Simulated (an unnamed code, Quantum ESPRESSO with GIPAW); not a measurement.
# Solid-state NMR of AlO(OH) (delta-AlOOH) by GIPAW

Wanted: NMR shieldings for each site of AlO(OH) (delta-AlOOH).

Main program and level: Quantum ESPRESSO with GIPAW 8.0dev (patched build); DFT, PBEsol, plane-wave PAW (pslibrary 1.0.0 recipes), scalar-relativistic, GIPAW; a patched development version of the program.

## Step 1: Starting point

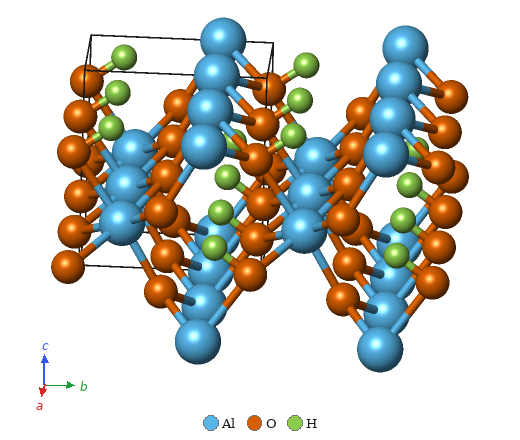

The cell as given, slightly off an axis (aluminium blue, oxygen orange, hydrogen green). 3×2×1 cells are drawn. Some periodic images of atoms are drawn too.

The cell is an entry of the Crystallography Open Database; it need not be the form that is stable at ambient conditions.

## Step 2: The SCF step

First the ground state. The response equations take the occupied wavefunctions as exact, so conv_thr is set much tighter than for an energy. No empty states are asked for: the response is solved without them. The mesh has a spacing of 0.50 Å⁻¹ at most. The PAW files were made with ld1.x from the pslibrary 1.0.0 recipes, with GIPAW reconstruction switched on.

Input file scf.in:

```
&control
  calculation = 'scf'
  prefix = 'x'
  outdir = './tmp/'
  pseudo_dir = './'
/
&system
  ibrav = 0
  nat = 8
  ntyp = 3
  ecutwfc = 55
  ecutrho = 330
  nbnd = 16
/
&electrons
  conv_thr = 1.0d-10
  mixing_beta = 0.7
  electron_maxstep = 100
/
ATOMIC_SPECIES
  Al 26.982 Al.pbesol-n-kjpaw_psl.1.0.0-gipaw.UPF
  O 15.999 O.pbesol-n-kjpaw_psl.1.0.0-gipaw.UPF
  H 1.008 H.pbesol-kjpaw_psl.1.0.0-gipaw.UPF
CELL_PARAMETERS angstrom
  2.83203000 0.00000000 0.00000000
  0.00000000 4.22417000 0.00000000
  0.00000000 0.00000000 4.71247000
ATOMIC_POSITIONS crystal
  Al 0.50000000 0.27490000 0.50000000
  Al 0.00000000 0.72510000 0.00000000
  O 0.50000000 0.99920000 0.85300000
  O 0.00000000 0.00080000 0.35300000
  O 0.50000000 0.49870000 0.15600000
  O 0.00000000 0.50130000 0.65600000
  H 0.50000000 0.19980000 0.98340000
  H 0.00000000 0.80020000 0.48340000
K_POINTS automatic
  5 3 3 1 1 1
```

Command:

```console
$ mpirun -np 4 pw.x -nk 4 -in scf.in > scf.out
```

Output:

```text
using ibrav=0 with symmetry is DISCOURAGED, use correct ibrav instead

     bravais-lattice index     =            0
     lattice parameter (alat)  =       5.3518  a.u.
     unit-cell volume          =     380.4385 (a.u.)^3
     number of atoms/cell      =            8
     number of atomic types    =            3
     number of electrons       =        32.00
     number of Kohn-Sham states=           16
     kinetic-energy cutoff     =      55.0000  Ry
     charge density cutoff     =     330.0000  Ry
     scf convergence threshold =      1.0E-10
     mixing beta               =       0.7000
     number of iterations used =            8  plain     mixing
     Exchange-correlation= SLA-PW-PSX-PSC
                           (   1   4  10   8   0   0   0)
[...]
Al                3.00    26.98200     Al( 1.00)
     O                 6.00    15.99900     O ( 1.00)
     H                 1.00     1.00800     H ( 1.00)

      4 Sym. Ops. (no inversion) found ( 2 have fractional translation)
[...]
number of k points=    12
[...]
Dense  grid:    38499 G-vectors     FFT dimensions: (  32,  48,  54)

     Smooth grid:    20927 G-vectors     FFT dimensions: (  30,  40,  48)

     Check: negative core charge=   -0.000003

     Initial potential from superposition of free atoms

     starting charge      31.9956, renormalised to      32.0000
     Starting wfcs are   26 randomized atomic wfcs

     Self-consistent Calculation

     iteration #  1     ecut=    55.00 Ry     beta= 0.70
     Davidson diagonalization with overlap
     ethr =  1.00E-02,  avg # of iterations =  1.7

     total energy              =    -243.88302430 Ry
     estimated scf accuracy    <       1.39799775 Ry

     iteration #  2     ecut=    55.00 Ry     beta= 0.70
     Davidson diagonalization with overlap
     ethr =  4.37E-03,  avg # of iterations =  5.3

     total energy              =    -244.69067189 Ry
     estimated scf accuracy    <       0.41689583 Ry

     iteration #  3     ecut=    55.00 Ry     beta= 0.70
     Davidson diagonalization with overlap
     ethr =  1.30E-03,  avg # of iterations =  3.2

     total energy              =    -244.68478655 Ry
     estimated scf accuracy    <       0.12759352 Ry

[...]
total energy              =    -244.78380197 Ry
[...]
iteration # 31     ecut=    55.00 Ry     beta= 0.70
     Davidson diagonalization with overlap
     ethr =  4.93E-12,  avg # of iterations =  1.9

     total energy              =    -244.78380197 Ry
     estimated scf accuracy    <          3.8E-09 Ry

     iteration # 32     ecut=    55.00 Ry     beta= 0.70
     Davidson diagonalization with overlap
     ethr =  4.93E-12,  avg # of iterations =  5.2

     End of self-consistent calculation
     [one-electron energies left out]

!    total energy              =    -244.78380197 Ry
     total all-electron energy =     -1572.588587 Ry
     estimated scf accuracy    <          3.0E-12 Ry

     The total energy is the sum of the following terms:
     one-electron contribution =     -25.49103975 Ry
     hartree contribution      =      35.44973591 Ry
     xc contribution           =     -36.82363832 Ry
     ewald contribution        =    -113.85733959 Ry
     one-center paw contrib.   =    -104.06152022 Ry

     convergence has been achieved in  32 iterations
[...]
JOB DONE.
```

Elapsed: 19 s, on 4 MPI ranks of Arm Neoverse V2, shared host; peak memory 0.56 GiB.

It converged in 32 cycles to an estimated accuracy of 3e-12 Ry, on 12 irreducible k-points.

## Step 3: Magnetic response

A uniform field breaks periodicity, so gipaw.x applies it as a wave of small q and takes the limit. It solves for the first-order states, builds the induced current and gets the field at each nucleus by Biot–Savart; the PAW spheres add what the smooth waves miss near the nuclei. pawproj makes the reconstruction use the PAW data sets' own projectors.

Input file nmr.in:

```
&inputgipaw
  job = 'nmr'
  prefix = 'x'
  tmp_dir = './tmp/'
  restart_mode = 'from_scratch'
  verbosity = 'low'
  q_gipaw = 0.01
  spline_ps = .true.
  conv_threshold = 1.0d-11
  use_nmr_macroscopic_shape = .false.
  pawproj(1) = .true.
  pawproj(2) = .true.
  pawproj(3) = .true.
/
```

Command:

```console
$ mpirun -np 4 gipaw.x -in nmr.in > nmr.out
```

Output:

```text
[banner, memory and clock lines left out]
[a note of our patched build left out]

     Parallelizing q-star over 1 images

     IMPORTANT: XC functional enforced from input :
     Exchange-correlation= PBESOL
                           (   1   4  10   8   0   0   0)
     Any further DFT definition will be discarded
     Please, verify this is what you really want

     Check: negative core charge=   -0.000003
[...]
projs nearly linearly dependent: l=0  n1,n2= 1, 2  s=  0.99970544
[...]
alpha_pv=     38.7543 eV

     spline_ps is .false., expect some extrapolation errors

     q-space interpolation up to    66.00 Rydberg

     GIPAW job: nmr
     NMR macroscopic correction: no
[...]
Computing the magnetic susceptibility     isolve=0    ethr=  0.1000E-10
     Starting from scratch
     k-point #    1 of    12      pool #  1    cpu time:       0.7
[...]
End of magnetic susceptibility calculation

     f-sum rule (1st term):
           -29.9603          0.0000          0.0000
             0.0000        -29.9983          0.0000
             0.0000          0.0000        -30.0049

     f-sum rule (2nd term):
            -0.6717          0.0000          0.0000
             0.0000         -0.6466          0.0000
             0.0000          0.0000         -0.6612

     f-sum rule (should be   -30.6714):
           -30.6320          0.0000          0.0000
             0.0000        -30.6449          0.0000
             0.0000          0.0000        -30.6661

[... susceptibilities left out ...]
     Contributions to the NMR chemical shifts: -------------------------------

     Macroscopic shape contribution in ppm:                    0.00
             0.0000          0.0000          0.0000
             0.0000          0.0000          0.0000
             0.0000          0.0000          0.0000

     Core contribution in ppm:

     Atom  1  Al  pos: (  0.500000  0.410032  0.831995)  core sigma:         765.91
     Atom  2  Al  pos: (  0.000000  1.081537  0.000000)  core sigma:         765.91
     Atom  3  O   pos: (  0.500000  1.490376  1.419384)  core sigma:         270.50
     Atom  4  O   pos: (  0.000000  0.001193  0.587389)  core sigma:         270.50
     Atom  5  O   pos: (  0.500000  0.743846  0.259582)  core sigma:         270.50
     Atom  6  O   pos: (  0.000000  0.747724  1.091578)  core sigma:         270.50
     Atom  7  H   pos: (  0.500000  0.298016  1.636368)  core sigma:           0.00
     Atom  8  H   pos: (  0.000000  1.193554  0.804373)  core sigma:           0.00

     Bare contribution in ppm:

     Atom  1  Al  pos: (  0.500000  0.410032  0.831995)  bare sigma:         -20.72
[...]
Atom  2  Al  pos: (  0.000000  1.081537  0.000000)  bare sigma:         -20.72
[...]
Atom  3  O   pos: (  0.500000  1.490376  1.419384)  bare sigma:          47.15
[...]
Atom  4  O   pos: (  0.000000  0.001193  0.587389)  bare sigma:          47.15
[...]
Atom  5  O   pos: (  0.500000  0.743846  0.259582)  bare sigma:          44.80
[...]
Atom  6  O   pos: (  0.000000  0.747724  1.091578)  bare sigma:          44.80
[...]
Atom  7  H   pos: (  0.500000  0.298016  1.636368)  bare sigma:           6.21
[...]
Atom  8  H   pos: (  0.000000  1.193554  0.804373)  bare sigma:           6.21
[...]
Diamagnetic contribution in ppm:

     Atom  1  Al  pos: (  0.500000  0.410032  0.831995)  dia sigma:           2.17
[...]
Atom  2  Al  pos: (  0.000000  1.081537  0.000000)  dia sigma:           2.17
[...]
Atom  3  O   pos: (  0.500000  1.490376  1.419384)  dia sigma:          18.11
[...]
Atom  4  O   pos: (  0.000000  0.001193  0.587389)  dia sigma:          18.11
[...]
Atom  5  O   pos: (  0.500000  0.743846  0.259582)  dia sigma:          18.15
[...]
Atom  6  O   pos: (  0.000000  0.747724  1.091578)  dia sigma:          18.15
[...]
Atom  7  H   pos: (  0.500000  0.298016  1.636368)  dia sigma:           0.85
[...]
Atom  8  H   pos: (  0.000000  1.193554  0.804373)  dia sigma:           0.85
[...]
Paramagnetic contribution in ppm:

     Atom  1  Al  pos: (  0.500000  0.410032  0.831995)  para sigma:        -215.18
[...]
Atom  2  Al  pos: (  0.000000  1.081537  0.000000)  para sigma:        -215.18
[...]
Atom  3  O   pos: (  0.500000  1.490376  1.419384)  para sigma:          43.03
[...]
Atom  4  O   pos: (  0.000000  0.001193  0.587389)  para sigma:          43.03
[...]
Atom  5  O   pos: (  0.500000  0.743846  0.259582)  para sigma:          38.39
[...]
Atom  6  O   pos: (  0.000000  0.747724  1.091578)  para sigma:          38.39
[...]
Atom  7  H   pos: (  0.500000  0.298016  1.636368)  para sigma:           0.00
[...]
Atom  8  H   pos: (  0.000000  1.193554  0.804373)  para sigma:           0.00
[...]
Paramagnetic US occ-occ contribution in ppm:

     Atom  1  Al  pos: (  0.500000  0.410032  0.831995)  para_oo sigma:          -0.86
[...]
Atom  2  Al  pos: (  0.000000  1.081537  0.000000)  para_oo sigma:          -0.86
[...]
Atom  3  O   pos: (  0.500000  1.490376  1.419384)  para_oo sigma:          -0.56
[...]
Atom  4  O   pos: (  0.000000  0.001193  0.587389)  para_oo sigma:          -0.56
[...]
Atom  5  O   pos: (  0.500000  0.743846  0.259582)  para_oo sigma:          -0.80
[...]
Atom  6  O   pos: (  0.000000  0.747724  1.091578)  para_oo sigma:          -0.80
[...]
Atom  7  H   pos: (  0.500000  0.298016  1.636368)  para_oo sigma:           0.00
[...]
Atom  8  H   pos: (  0.000000  1.193554  0.804373)  para_oo sigma:           0.00
[...]
Paramagnetic US L_R Q_R contribution in ppm:

     Atom  1  Al  pos: (  0.500000  0.410032  0.831995)  para_lq sigma:           0.06
[...]
Atom  2  Al  pos: (  0.000000  1.081537  0.000000)  para_lq sigma:           0.06
[...]
Atom  3  O   pos: (  0.500000  1.490376  1.419384)  para_lq sigma:        -201.95
[...]
Atom  4  O   pos: (  0.000000  0.001193  0.587389)  para_lq sigma:        -201.95
[...]
Atom  5  O   pos: (  0.500000  0.743846  0.259582)  para_lq sigma:        -203.77
[...]
Atom  6  O   pos: (  0.000000  0.747724  1.091578)  para_lq sigma:        -203.77
[...]
Atom  7  H   pos: (  0.500000  0.298016  1.636368)  para_lq sigma:           0.00
[...]
Atom  8  H   pos: (  0.000000  1.193554  0.804373)  para_lq sigma:           0.00
[...]
Total NMR chemical shifts in ppm: ---------------------------------------
     (adopting the Simpson convention for anisotropy and asymmetry)-----------

     Atom  1  Al  pos: (  0.500000  0.410032  0.831995)  Total sigma:         531.38
           537.9914          0.0000          0.0000
             0.0000        524.4492         -1.4144
            -0.0000          1.9396        531.6920

     Al      1    anisotropy:    -10.41    eta:    0.9066
[...]
Atom  2  Al  pos: (  0.000000  1.081537  0.000000)  Total sigma:         531.38
[... its tensor is left out ...]
     Atom  3  O   pos: (  0.500000  1.490376  1.419384)  Total sigma:         176.27
           175.8980         -0.0000          0.0000
             0.0000        179.5158         -1.5694
             0.0000          0.3503        173.4102

     O       3    anisotropy:      4.95    eta:    0.7718
[...]
Atom  4  O   pos: (  0.000000  0.001193  0.587389)  Total sigma:         176.27
[... its tensor is left out ...]
     Atom  5  O   pos: (  0.500000  0.743846  0.259582)  Total sigma:         167.27
           162.0137          0.0000          0.0000
             0.0000        173.6223          7.7382
             0.0000          4.3599        166.1762

     O       5    anisotropy:     14.60    eta:    0.0804
[...]
Atom  6  O   pos: (  0.000000  0.747724  1.091578)  Total sigma:         167.27
[... its tensor is left out ...]
     Atom  7  H   pos: (  0.500000  0.298016  1.636368)  Total sigma:           7.06
            -4.6354          0.0000         -0.0000
            -0.0000         18.7954         14.8749
            -0.0000         15.0803          7.0109

     H       7    anisotropy:     32.91    eta:    0.0658
[...]
Atom  8  H   pos: (  0.000000  1.193554  0.804373)  Total sigma:           7.06
[... its tensor is left out ...]
```

It took 66 s on 4 MPI ranks; peak memory 0.31 GiB.

The f-sum rule is met to 0.039 of 30.7 (0.1 %). Converged shieldings require that this miss be small, but a small miss does not prove them.

From the symmetric part of each tensor, with principal values σ11 ≤ σ22 ≤ σ33: σ_iso is their mean, the span is σ33 − σ11 and the skew 3(σ_iso − σ22)/span. (gipaw.x prints an anisotropy in another convention.)

```tsv
site	atom no.	atoms in cell	σ_iso (ppm)	span (ppm)	skew
Al	1	2	531.4	13.6	-0.07
O(1)	3	2	176.3	6.2	0.18
O(2)	5	2	167.3	15.0	0.90
H	7	2	7.06	33.63	0.91
```

The macroscopic shape term is switched off. For a spherical sample the valence susceptibility of this run would add about 10 ppm to every site, a rough estimate, since the susceptibility converges slowly and lacks part of the PAW terms. Differences within the crystal don't depend on it, but shieldings of different compounds can't be compared to better than a few ppm without it.

In this run the largest span is that of H (site symmetry m), with principal values -4.64, -3.19 and 29.00 ppm. On H the most shielded direction lies along its short bond to O.

How the isotropic values are made up (ppm). The core part is that of the free atom's core; bare is the current of the smooth valence states; the last two are what the PAW spheres add to the diamagnetic and the paramagnetic current:

```tsv
site	core	bare	reconstruction, dia	reconstruction, para
Al	765.9	-20.7	2.2	-216.0
O(1)	270.5	47.1	18.1	-159.5
O(2)	270.5	44.8	18.2	-166.2
H	0.0	6.2	0.9	0.0
```

27Al and 17O also have a quadrupolar coupling here. It is not given: on PAW files the efg job of this gipaw.x leaves out the augmentation charge of neighbouring atoms and can miss by tens of per cent.

## Step 4: NMR parameters by site

A shielding is counted from the bare nucleus and a shift from a reference compound, with the opposite sign. A fitted line does better than one reference, as its slope takes up part of the functional's error. For ¹H and ⁷Li, with little paramagnetic shielding, slope and scatter come mostly from geometry, vibration and the shape term.

To turn shieldings into shifts, lines fitted to measured solids are used. 1H: δ = (29.71 − σ) / 1.204, zero at TMS, fitted to 11 measured values, from Ca(BH4)2, Ca(OH)2, CsH2PO4, LiBH4, LiH, MgH2, NaH, NaOH and NH4H2PO4, with a scatter of 0.61 ppm r.m.s., with σ taken with the shape term of a sphere (9.8 ppm here). Kinds of site that fitted badly were split off after the misses were seen, so the scatter is that of the points kept.

Covalently bonded atoms count as neighbours within 1.18 times the sum of their radii. Otherwise a cation's neighbours lie within 1.2 times its shortest bond (1.3 for large cations, each anion's radius taken off where they differ), and an anion's are the cations that count it.

```tsv
site	atom no.	atoms in cell	surroundings	bonds (Å)	δ_iso (ppm)
Al	1	2	AlO6	1.86 to 2.03	-
O(1)	3	2	hydroxyl; 4 neighbours	1.05 to 2.03	-
O(2)	5	2	bound to Al3	1.86 to 1.88	-
H	7	2	bound to O, H bond to O at 1.50 Å	1.047	10.64
```

By surroundings the O shieldings are 3-coordinate: 167.3; hydroxyl: 176.3 ppm.

(Continued in part 2 of 2.)

[Banner, clock, file and message-heading lines were taken out of the pw.x and gipaw.x logs.]

[Logs are printed without paths, hosts, clocks, repeated set-up lines and the standing remarks that a program may print on its own settings, such as how far it seeks lower states.]

[Hosts, paths, dates, database ids (printed as entryN), source tags and the programs' standing remarks are cut or masked in the printed files.]

[Where no reference line passes its bar on scatter, no shift is given, so a measured shift of this compound may stand uncompared.]
